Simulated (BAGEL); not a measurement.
**F2 (fluorine) at HF/3-21G (density fitting with qzvpp-jkfit)**

What is the vertical ionisation energy of F2 (fluorine) at HF/3-21G (density fitting with qzvpp-jkfit)? 

The calculation is run with BAGEL 1.2.2.

2 further runs of the same task are left out: 2 set aside as unsound or not needed. Runs told in other sessions of the task aren't counted.

**Measured values to compare with.**

From NIST CCCBDB; in doubt, as an older value, an estimate or one at odds with other calculations, for the gas: vertical ionisation energy 15.7 eV.

The runs below are set against these values where they give the same quantity.

### Step 1. The molecule

F2: 2 atoms, total charge 0, spin state singlet. SMILES: `FF`. The coordinates come from a PBE0-D4/def2-TZVP relaxation.

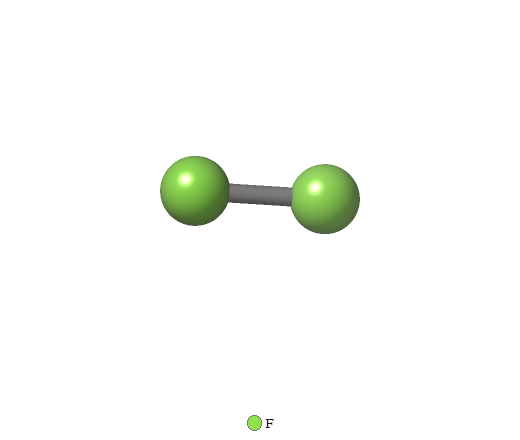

Viewed from a chosen angle; fluorine green.

### Step 2. A single-point energy at HF/3-21G (density fitting with qzvpp-jkfit)

Input file hf.json:

```json
{ "bagel": [

{
  "title": "molecule",
  "basis": "3-21g",
  "df_basis": "qzvpp-jkfit",
  "angstrom": true,
  "geometry": [
    { "atom": "F", "xyz": [   -0.583900,    0.212400,   -0.295000 ] },
    { "atom": "F", "xyz": [    0.583900,   -0.212400,    0.295000 ] }
  ]
},
{
  "title": "hf"
},
{
  "title": "print",
  "file": "orbitals.molden",
  "orbitals": true
}

]}
```

Run with:

```console
$ BAGEL_NUM_THREADS=1 BAGEL hf.json > hf.out
```

Output:

```text
* using 1 threads per process

  ===============================================================
  ===============================================================

  *** Geometry ***

  { "atom" : "F", "xyz" : [     -1.103411,      0.401378,     -0.557469 ] },
  { "atom" : "F", "xyz" : [      1.103411,     -0.401378,      0.557469 ] },

  Number of auxiliary basis functions:      154

  Since a DF basis is specified, we compute 2- and 3-index integrals:
    o Being stored without compression. Storage requirement is 0.000 GB

  Number of basis functions:       18
  Number of electrons      :       18

    * METHOD: MOLECULE                             0.02

  *** RHF ***

  === Nuclear Repulsion ===
    31.1594507482

      * DIIS with orbital gradients will be used.

  === RHF iteration (3-21g) ===
      0       -197.63068035          0.02104008           0.00
      1       -197.64258223          0.00431662           0.00
      2       -197.64320099          0.00121901           0.00
      3       -197.64324660          0.00013876           0.00
      4       -197.64324720          0.00001096           0.00
      5       -197.64324721          0.00000061           0.00
      6       -197.64324721          0.00000008           0.00
      7       -197.64324721          0.00000000           0.00
    * SCF iteration converged.

    * Permanent dipole moment:
           (    0.000000,    -0.000000,     0.000000) a.u.

    * METHOD: HF                                   0.03

    * METHOD: PRINT                                0.00

  ===============================================================
```

It took 0.18 s on 1 thread of Arm Neoverse V1, shared host.

### Step 3. The doublet cation, same level

Input file job.json:

```json
{ "bagel" : [

{
  "title" : "molecule",
  "basis" : "3-21g",
  "df_basis" : "qzvpp-jkfit",
  "angstrom" : true,
  "geometry" : [
    { "atom" : "F", "xyz" : [      -0.583900,       0.212400,      -0.295000 ] },
    { "atom" : "F", "xyz" : [       0.583900,      -0.212400,       0.295000 ] }
  ]
},

{ "title" : "uhf", "charge" : 1, "nopen" : 1 },

{ "title" : "print", "file" : "orbitals.molden", "orbitals" : true }

]}
```

Run with:

```console
$ BAGEL_NUM_THREADS=1 BAGEL job.json > job.out
```

Output:

```text
* using 1 threads per process

  ===============================================================
  ===============================================================

  *** Geometry ***

  { "atom" : "F", "xyz" : [     -1.103411,      0.401378,     -0.557469 ] },
  { "atom" : "F", "xyz" : [      1.103411,     -0.401378,      0.557469 ] },

  Number of auxiliary basis functions:      154

  Since a DF basis is specified, we compute 2- and 3-index integrals:
    o Being stored without compression. Storage requirement is 0.000 GB

  Number of basis functions:       18
  Number of electrons      :       18

    * METHOD: MOLECULE                             0.02

  *** Open-shell HF ***

  === Nuclear Repulsion ===
    31.1594507482

      * DIIS with orbital gradients will be used.

  === UHF iteration (3-21g) ===
      0       -197.00899429          0.06602705           0.00
      1       -197.04980320          0.01685823           0.00
      2       -197.05251309          0.00412571           0.00
      3       -197.05273669          0.00086365           0.00
      4       -197.05276831          0.00007281           0.00
      5       -197.05276998          0.00001454           0.00
      6       -197.05277014          0.00000147           0.00
      7       -197.05277015          0.00000030           0.00
      8       -197.05277016          0.00000005           0.00
      9       -197.05277016          0.00000001           0.00
    * SCF iteration converged.

    * S^2 (UHF) is 0.7567

    * Permanent dipole moment:
           (   -0.000000,     0.000000,    -0.000000) a.u.

    * METHOD: UHF                                  0.04

    * METHOD: PRINT                                0.00

  ===============================================================
```

It took 0.18 s on 1 thread of Arm Neoverse V1, shared host.

### Step 4. What came out

Level: HF/3-21G (density fitting with qzvpp-jkfit).

```
                                          quantity          value
                          singlet F2: total energy  -197.64325 Eh
                         singlet F2: dipole moment         0.00 D
                           singlet F2: HOMO energy      -17.27 eV
                           singlet F2: LUMO energy        4.33 eV
                         singlet F2: HOMO–LUMO gap       21.60 eV
                      doublet cation: total energy  -197.05277 Eh
                              doublet cation: ⟨S²⟩          0.757
vertical ionisation energy (to the doublet cation)      16.068 eV
```

Removing an electron at fixed nuclei costs 16.07 eV (371 kcal/mol). −ε(HOMO) before ionisation, 17.27 eV, is 1.20 eV above this ionisation energy. The measured vertical value is 15.70 eV (NIST CCCBDB; in doubt, as an older value, an estimate or one at odds with other calculations): this level is 0.37 eV (2.3 %) too high.
